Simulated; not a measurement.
# C₂H₆AlF: one molecule under many settings, part 2 of 2

Gaussian basis; the settings change from run to run.

## (7) BCCD(T)/def2-mTZVP

Options: unrestricted orbitals, coordinates scaled by 1.12, a grid of angular degree 23, 1 DIIS vectors.

File in.yaml:

```yaml
crystal:
  periodic: [false, false, false]
  atoms:
    - {symbol: F, position_ang: [0.133179, 1.545423, -1.965438]}
    - {symbol: C, position_ang: [-0.545956, 0.291516, 1.208986]}
    - {symbol: C, position_ang: [0.901127, -0.053421, 1.029764]}
    - {symbol: Al, position_ang: [-0.232974, -0.232165, -1.521138]}
    - {symbol: H, position_ang: [-0.961147, 1.411860, 0.983613]}
    - {symbol: H, position_ang: [-1.348690, -0.520870, 1.620206]}
    - {symbol: H, position_ang: [1.706570, 0.776119, 0.653661]}
    - {symbol: H, position_ang: [1.329687, -1.159367, 1.288102]}
    - {symbol: H, position_ang: [1.055582, -1.413599, -1.833033]}
    - {symbol: H, position_ang: [-1.944194, -0.702840, -1.461254]}
basis:
  gaussian: {orbitals: def2-mTZVP, final_grid: {core_spheres: 8, valence_spheres: 7, degree: 23}}
magnetization: {spin_polarized: true, initial_magnetization: 0}
hamiltonian: {xc: {name: HF}}
correlation: {method: bccd_t, diis_vectors: 1}
```

Started as:

```bash
> dft run in.yaml --threads 2 --pin off --events-out ev --progress --plain --max-ram 4352MiB
```

The log of the run:

```text
Functional definition: HF
  name "HF"
  cite "Fock, Z. Phys. 61, 126 (1930) doi:10.1007/BF01340294"
  parent pbe
  exchange = exact_x
  correlation = 0
910 factors; integrals over basis functions are off by at most 1.1e-3 eV
mean field evaluation 1: about -11441.3754 eV, gradient 2.5e1 eV
mean field evaluation 2: about -11441.3765 eV, gradient 2.5e1 eV
mean field evaluation 4: about -11444.4401 eV, gradient 2.1e0 eV
mean field evaluation 8: about -11444.4849 eV, gradient 1.2e-4 eV
mean field evaluation 16: about -11444.5914 eV, gradient 1.9e-1 eV
mean field evaluation 32: about -11444.4849 eV, gradient 2.3e-3 eV
mean field -11444.59380171 eV, -420.5810647885 hartree, gradient 2.2e-6 eV, S^2 0.348404; 2 other end points of the search recorded, 0 dependent functions left out
8 core orbitals not correlated: weight in the atoms' cores, before any rotation towards them, 1.000 or more for the frozen orbitals, at most 0.000 for the correlated occupied ones
reference -11444.59380171 eV, -420.5810647885 hartree; 12, 12 occupied and 77, 77 virtual orbitals, 910 factors
second order -14.12930696 eV of doubles, -0.00000000 eV of singles
cycle   1  -14.60515585 eV  change   -4.8e-1 eV  update   1.3e-1
cycle   2  -15.19457225 eV  change   -5.9e-1 eV  update   6.5e-2
cycle   3  -15.29648251 eV  change   -1.0e-1 eV  update   5.2e-2
cycle   4  -15.45733339 eV  change   -1.6e-1 eV  update   4.2e-2
cycle   5  -15.55375440 eV  change   -9.6e-2 eV  update   3.5e-2
cycle   6  -15.59211101 eV  change   -3.8e-2 eV  update   2.7e-2
cycle   7  -15.57928582 eV  change    1.3e-2 eV  update   2.2e-2
cycle   8  -15.59688789 eV  change   -1.8e-2 eV  update   1.8e-2
cycle   9  -15.59476808 eV  change    2.1e-3 eV  update   1.6e-2
cycle  10  -15.61131674 eV  change   -1.7e-2 eV  update   1.3e-2
cycle  11  -15.60228368 eV  change    9.0e-3 eV  update   1.0e-2
cycle  12  -15.60852590 eV  change   -6.2e-3 eV  update   8.8e-3
cycle  13  -15.60490579 eV  change    3.6e-3 eV  update   7.6e-3
cycle  14  -15.60995453 eV  change   -5.0e-3 eV  update   6.5e-3
cycle  15  -15.60465563 eV  change    5.3e-3 eV  update   5.2e-3
cycle  16  -15.60751569 eV  change   -2.9e-3 eV  update   4.4e-3
cycle  17  -15.60525702 eV  change    2.3e-3 eV  update   3.8e-3
cycle  18  -15.60670496 eV  change   -1.4e-3 eV  update   3.3e-3
cycle  19  -15.60388543 eV  change    2.8e-3 eV  update   2.7e-3
cycle  20  -15.60536171 eV  change   -1.5e-3 eV  update   2.2e-3
cycle  21  -15.60403737 eV  change    1.3e-3 eV  update   1.9e-3
cycle  22  -15.60451838 eV  change   -4.8e-4 eV  update   1.7e-3
cycle  23  -15.60313375 eV  change    1.4e-3 eV  update   1.4e-3
cycle  24  -15.60383385 eV  change   -7.0e-4 eV  update   1.2e-3
cycle  25  -15.60305033 eV  change    7.8e-4 eV  update   9.8e-4
cycle  26  -15.60326603 eV  change   -2.2e-4 eV  update   8.6e-4
cycle  27  -15.60264896 eV  change    6.2e-4 eV  update   7.4e-4
cycle  28  -15.60292067 eV  change   -2.7e-4 eV  update   6.2e-4
cycle  29  -15.60247777 eV  change    4.4e-4 eV  update   5.1e-4
cycle  30  -15.60259545 eV  change   -1.2e-4 eV  update   4.5e-4
cycle  31  -15.60233914 eV  change    2.6e-4 eV  update   3.9e-4
cycle  32  -15.60241386 eV  change   -7.5e-5 eV  update   3.3e-4
cycle  33  -15.60218826 eV  change    2.3e-4 eV  update   2.8e-4
cycle  34  -15.60224605 eV  change   -5.8e-5 eV  update   2.4e-4
cycle  35  -15.60214070 eV  change    1.1e-4 eV  update   2.1e-4
cycle  36  -15.60214587 eV  change   -5.2e-6 eV  update   1.8e-4
cycle  37  -15.60204356 eV  change    1.0e-4 eV  update   1.5e-4
cycle  38  -15.60206349 eV  change   -2.0e-5 eV  update   1.3e-4
cycle  39  -15.60201871 eV  change    4.5e-5 eV  update   1.1e-4
cycle  40  -15.60200857 eV  change    1.0e-5 eV  update   1.0e-4
cycle  41  -15.60196380 eV  change    4.5e-5 eV  update   8.5e-5
cycle  42  -15.60196618 eV  change   -2.4e-6 eV  update   7.3e-5
cycle  43  -15.60194629 eV  change    2.0e-5 eV  update   6.3e-5
cycle  44  -15.60193689 eV  change    9.4e-6 eV  update   5.5e-5
cycle  45  -15.60191619 eV  change    2.1e-5 eV  update   4.8e-5
cycle  46  -15.60191343 eV  change    2.8e-6 eV  update   4.1e-5
cycle  47  -15.60190432 eV  change    9.1e-6 eV  update   3.5e-5
cycle  48  -15.60189830 eV  change    6.0e-6 eV  update   3.1e-5
cycle  49  -15.60188827 eV  change    1.0e-5 eV  update   2.7e-5
cycle  50  -15.60188503 eV  change    3.2e-6 eV  update   2.3e-5
cycle  51  -15.60188060 eV  change    4.4e-6 eV  update   2.0e-5
cycle  52  -15.60187706 eV  change    3.5e-6 eV  update   1.7e-5
cycle  53  -15.60187186 eV  change    5.2e-6 eV  update   1.5e-5
cycle  54  -15.60186926 eV  change    2.6e-6 eV  update   1.3e-5
cycle  55  -15.60186698 eV  change    2.3e-6 eV  update   1.1e-5
cycle  56  -15.60186512 eV  change    1.9e-6 eV  update   9.8e-6
cycle  57  -15.60186237 eV  change    2.7e-6 eV  update   8.6e-6
cycle  58  -15.60186064 eV  change    1.7e-6 eV  update   7.4e-6
cycle  59  -15.60185932 eV  change    1.3e-6 eV  update   6.3e-6
perturbative correction -0.65484207 eV, -0.0240650023 hartree
Total energy: -11460.85050310 eV, -421.1784875455 hartree
```

Wall time 69 s (2 threads of Arm Neoverse V1, shared host); peak memory 0.87 GiB.

⟨S²⟩ 0.348. The spin excess of 0.35 shows a contaminated determinant.

## (8) revPBE0/def2-mTZVP

File in.yaml:

```yaml
crystal:
  periodic: [false, false, false]
  atoms:
    - {symbol: F, position_ang: [0.118910, 1.379842, -1.754856]}
    - {symbol: C, position_ang: [-0.487460, 0.260282, 1.079452]}
    - {symbol: C, position_ang: [0.804577, -0.047698, 0.919433]}
    - {symbol: Al, position_ang: [-0.208013, -0.207290, -1.358159]}
    - {symbol: H, position_ang: [-0.858167, 1.260589, 0.878226]}
    - {symbol: H, position_ang: [-1.204188, -0.465063, 1.446613]}
    - {symbol: H, position_ang: [1.523723, 0.692963, 0.583626]}
    - {symbol: H, position_ang: [1.187221, -1.035149, 1.150091]}
    - {symbol: H, position_ang: [0.942484, -1.262142, -1.636637]}
    - {symbol: H, position_ang: [-1.735888, -0.627536, -1.304691]}
basis:
  gaussian: {orbitals: def2-mTZVP}
hamiltonian: {xc: {name: revPBE0}}
```

Launched as before.

The log of the run:

```text
Functional definition: revPBE0
  name "revPBE0"
  cite "Zhang & Yang, Phys. Rev. Lett. 80, 890 (1998) doi:10.1103/PhysRevLett.80.890"
  cite "Adamo & Barone, J. Chem. Phys. 110, 6158 (1999) doi:10.1063/1.478522"
  cite "Perdew, Burke & Ernzerhof, Phys. Rev. Lett. 77, 3865 (1996) doi:10.1103/PhysRevLett.77.3865"
  parameter a = 0.25
  parameter kappa = 1.245
  parameter beta = 0.06672455060314922
  exchange = (1 - a)*pbe_x(kappa = kappa, mu = beta*pi^2/3) + a*exact_x
  correlation = pbe_c(beta = beta)
1026 factors; their error is unknown
mean field evaluation 1: about -11479.0976 eV, gradient 5.4e1 eV
mean field evaluation 2: about -11475.7025 eV, gradient 7.2e1 eV
mean field evaluation 4: about -11484.7219 eV, gradient 2.5e0 eV
mean field evaluation 8: about -11484.7349 eV, gradient 2.7e-2 eV
mean field evaluation 16: about -11484.7726 eV, gradient 2.1e-5 eV
mean field -11484.77259895 eV, -422.0576083530 hartree, gradient 2.1e-5 eV, S^2 0.000000; 0 other end points of the search recorded, 0 dependent functions left out
reference -11484.77263821 eV, -422.0576097958 hartree; 20, 20 occupied and 77, 77 virtual orbitals, 1026 factors
Total energy: -11484.77263821 eV, -422.0576097958 hartree
```

Run time: 1.6 s. Hardware: 2 threads of Arm Neoverse V1, shared host.

## (9) RPBE/def2-TZVPD

Set apart from the defaults: charge +1, multiplicity 2, atoms shaken by 0.03 Å, finite nuclei.

File in.yaml:

```yaml
crystal:
  periodic: [false, false, false]
  atoms:
    - {symbol: F, position_ang: [0.155897, 1.455074, -1.731109]}
    - {symbol: C, position_ang: [-0.478583, 0.209729, 1.059717]}
    - {symbol: C, position_ang: [0.781644, -0.040857, 0.976237]}
    - {symbol: Al, position_ang: [-0.185849, -0.216825, -1.332763]}
    - {symbol: H, position_ang: [-0.913444, 1.222455, 0.912969]}
    - {symbol: H, position_ang: [-1.198423, -0.483316, 1.414268]}
    - {symbol: H, position_ang: [1.546346, 0.660544, 0.642368]}
    - {symbol: H, position_ang: [1.166393, -0.994627, 1.097680]}
    - {symbol: H, position_ang: [0.935691, -1.236585, -1.633751]}
    - {symbol: H, position_ang: [-1.726170, -0.615987, -1.331842]}
basis:
  gaussian: {orbitals: def2-TZVPD, nuclear_model: gaussian}
total_charge: 1
magnetization: {spin_polarized: true, initial_magnetization: 1}
hamiltonian: {xc: {name: RPBE}}
output: {forces: true}
```

Launched as before.

The log of the run:

```text
Functional definition: RPBE
  name "RPBE"
  cite "Hammer, Hansen & Nørskov, Phys. Rev. B 59, 7413 (1999) doi:10.1103/PhysRevB.59.7413"
  cite "Perdew, Burke & Ernzerhof, Phys. Rev. Lett. 77, 3865 (1996) doi:10.1103/PhysRevLett.77.3865"
  parameter kappa = 0.804
  parameter beta = 0.06672455060314922
  exchange = rpbe_x(kappa = kappa, mu = beta*pi^2/3)
  correlation = pbe_c(beta = beta)
1115 factors; their error is unknown
mean field evaluation 1: about -11453.6448 eV, gradient 7.7e1 eV
mean field evaluation 2: about -11176.9446 eV, gradient 2.0e2 eV
mean field evaluation 4: about -11472.4650 eV, gradient 3.5e1 eV
mean field evaluation 8: about -11477.3902 eV, gradient 4.9e0 eV
mean field evaluation 16: about -11477.6294 eV, gradient 3.2e-1 eV
mean field evaluation 32: about -11473.2911 eV, gradient 2.1e1 eV
mean field -11477.62973674 eV, -421.7951130084 hartree, gradient 1.7e-5 eV, S^2 0.756738; 6 other end points of the search recorded, 0 dependent functions left out
the calculation of the forces begins
reference -11477.62978369 eV, -421.7951147336 hartree; 20, 19 occupied and 191, 192 virtual orbitals, 1115 factors
Total energy: -11477.62978369 eV, -421.7951147336 hartree
Atom 0 at     0.155897     1.455074    -1.731109 Å, force    -0.394064    -1.533134     0.152276 eV/Å
Atom 1 at    -0.478583     0.209729     1.059717 Å, force    -3.916187     2.510070     0.016943 eV/Å
Atom 2 at     0.781644    -0.040857     0.976237 Å, force     3.437759     0.687080    -1.236642 eV/Å
Atom 3 at    -0.185849    -0.216825    -1.332763 Å, force     0.768263     2.968105     0.569618 eV/Å
Atom 4 at    -0.913444     1.222455     0.912969 Å, force     0.361537    -0.273454     0.027503 eV/Å
Atom 5 at    -1.198423    -0.483316     1.414268 Å, force    -0.753890    -1.110484     0.427121 eV/Å
Atom 6 at     1.546346     0.660544     0.642368 Å, force    -0.004155     0.540945     0.210412 eV/Å
Atom 7 at     1.166393    -0.994627     1.097680 Å, force     0.810819    -2.289226     0.630749 eV/Å
Atom 8 at     0.935691    -1.236585    -1.633751 Å, force     0.658436    -1.053193    -0.606715 eV/Å
Atom 9 at    -1.726170    -0.615987    -1.331842 Å, force    -0.968517    -0.446707    -0.191264 eV/Å
Dipole moment:    -0.213290    -0.743398     0.168001 e Å
```

Wall time 15 s (2 threads of Arm Neoverse V1, shared host); peak memory 0.41 GiB.

Largest force 4.652 eV/Å, ⟨S²⟩ 0.757.

## (10) wPBEh/cc-pVTZ-DK

Set apart from the defaults: multiplicity 3.

File in.yaml:

```yaml
crystal:
  periodic: [false, false, false]
  atoms:
    - {symbol: F, position_ang: [0.118910, 1.379842, -1.754856]}
    - {symbol: C, position_ang: [-0.487460, 0.260282, 1.079452]}
    - {symbol: C, position_ang: [0.804577, -0.047698, 0.919433]}
    - {symbol: Al, position_ang: [-0.208013, -0.207290, -1.358159]}
    - {symbol: H, position_ang: [-0.858167, 1.260589, 0.878226]}
    - {symbol: H, position_ang: [-1.204188, -0.465063, 1.446613]}
    - {symbol: H, position_ang: [1.523723, 0.692963, 0.583626]}
    - {symbol: H, position_ang: [1.187221, -1.035149, 1.150091]}
    - {symbol: H, position_ang: [0.942484, -1.262142, -1.636637]}
    - {symbol: H, position_ang: [-1.735888, -0.627536, -1.304691]}
basis:
  gaussian: {orbitals: cc-pVTZ-DK}
magnetization: {spin_polarized: true, initial_magnetization: 2}
hamiltonian: {xc: {name: wPBEh}}
output: {forces: true}
```

The command is unchanged.

The log of the run:

```text
Functional definition: wPBEh
  name "wPBEh"
  cite "Heyd, Scuseria & Ernzerhof, J. Chem. Phys. 118, 8207 (2003) doi:10.1063/1.1564060"
  cite "Krukau, Vydrov, Izmaylov & Scuseria, J. Chem. Phys. 125, 224106 (2006) doi:10.1063/1.2404663"
  cite "Heyd & Scuseria, J. Chem. Phys. 120, 7274 (2004) doi:10.1063/1.1668634"
  cite "Ernzerhof & Perdew, J. Chem. Phys. 109, 3313 (1998) doi:10.1063/1.476928"
  cite "Perdew, Burke & Ernzerhof, Phys. Rev. Lett. 77, 3865 (1996) doi:10.1103/PhysRevLett.77.3865"
  parent pbe
  parameter a = 0.25
  parameter omega = 0.11/bohr
  exchange = wpbe_x - a*pbe_x_sr(omega) + a*exact_x_sr(omega)
  correlation = pbe_c
1141 factors; their error is unknown
115 factors; integrals over basis functions are off by at most 5.2e-7 eV
mean field evaluation 1: about -11477.9946 eV, gradient 5.2e1 eV
mean field evaluation 2: about -11424.7980 eV, gradient 1.0e2 eV
mean field evaluation 4: about -11479.5621 eV, gradient 3.2e1 eV
mean field evaluation 8: about -11491.7088 eV, gradient 2.1e0 eV
mean field evaluation 16: about -11491.7884 eV, gradient 2.8e-3 eV
mean field -11491.78839103 eV, -422.3154339566 hartree, gradient 1.2e-5 eV, S^2 2.010441; 3 other end points of the search recorded, 0 dependent functions left out
the calculation of the forces begins
reference -11491.78843691 eV, -422.3154356426 hartree; 21, 19 occupied and 187, 189 virtual orbitals, 1141 factors
Total energy: -11491.78843691 eV, -422.3154356426 hartree
Relativity: scalar
Atom 0 at     0.118910     1.379842    -1.754856 Å, force     0.019999     0.079998     0.005619 eV/Å
Atom 1 at    -0.487460     0.260282     1.079452 Å, force    -9.141245     2.069044     0.696313 eV/Å
Atom 2 at     0.804577    -0.047698     0.919433 Å, force     8.991557    -2.253645    -1.550933 eV/Å
Atom 3 at    -0.208013    -0.207290    -1.358159 Å, force     0.004135    -0.018458     0.070230 eV/Å
Atom 4 at    -0.858167     1.260589     0.878226 Å, force    -0.049130    -0.100834     0.265556 eV/Å
Atom 5 at    -1.204188    -0.465063     1.446613 Å, force     0.021486     0.226220     0.131634 eV/Å
Atom 6 at     1.523723     0.692963     0.583626 Å, force     0.059602    -0.125904     0.253507 eV/Å
Atom 7 at     1.187221    -1.035149     1.150091 Å, force     0.111328     0.204744     0.119161 eV/Å
Atom 8 at     0.942484    -1.262142    -1.636637 Å, force     0.138096    -0.075273    -0.014083 eV/Å
Atom 9 at    -1.735888    -0.627536    -1.304691 Å, force    -0.155829    -0.005892     0.022995 eV/Å
Dipole moment:     0.002674    -0.218090     0.437967 e Å
```

It took 13 s on 2 threads of Arm Neoverse V1, shared host; peak memory 0.58 GiB.

Largest force 9.399 eV/Å, dipole 2.35 D, ⟨S²⟩ 2.010.

## (11) All runs side by side

| level | charge | multiplicity | geometry | functions | energy (eV) | time |
| --- | --- | --- | --- | --- | --- | --- |
| HSE06/6-31G* | 0 | 1 | shaken | 76 | -11470.960 | 3.1 s |
| wB97M-V/pcseg-2 | -1 | 2 | relaxed | 208 | -11485.851 | 29 s |
| B97M-V/aug-pcseg-2 | 0 | 1 | relaxed | 326 | -11486.523 | 23 s |
| wB97X-V/def2-SVP | 0 | 1 | shaken | 90 | -11459.529 | 5 s |
| B97/STO-3G | 0 | 1 | relaxed | 30 | -11349.653 | 1.4 s |
| BCCD(T)/def2-mTZVP | 0 | 1 | scaled | 97 | -11460.851 | 69 s |
| revPBE0/def2-mTZVP | 0 | 1 | relaxed | 97 | -11484.773 | 1.6 s |
| RPBE/def2-TZVPD | 1 | 2 | shaken | 211 | -11477.630 | 15 s |
| wPBEh/cc-pVTZ-DK | 0 | 3 | relaxed | 208 | -11491.788 | 13 s |

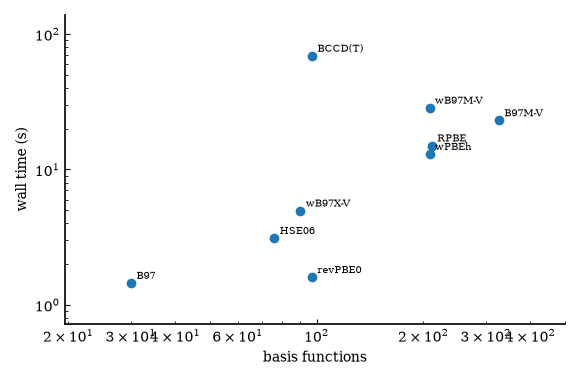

Wall time against the number of basis functions (shared host).

## (12) Outcome

The summary covers parts 1 to 2.

```
                                         quantity                     value
                                             runs                         9
                                         quickest         B97/STO-3G, 1.4 s
                                          slowest  BCCD(T)/def2-mTZVP, 69 s
spread of total energies, same state and geometry                  136.9 eV
```

**Reading.** BCCD(T)/def2-mTZVP took 48 times as long as B97/STO-3G. The jobs differ in tasks and options as well as level. Total energies at one charge and spin differ by 137 eV between levels, so only differences within one level mean anything. Some of these runs are scalar-relativistic and others not, which shifts the totals of all-electron atoms past neon by eV; core potentials, where a basis has them, take the core out of the total altogether. At the PBE0-D4/def2-TZVP geometry and in the same state, runs without warnings or point charges leave forces up to 0.28 eV/Å (B97M-V/aug-pcseg-2), against 71.7 eV/Å where the atoms were moved.
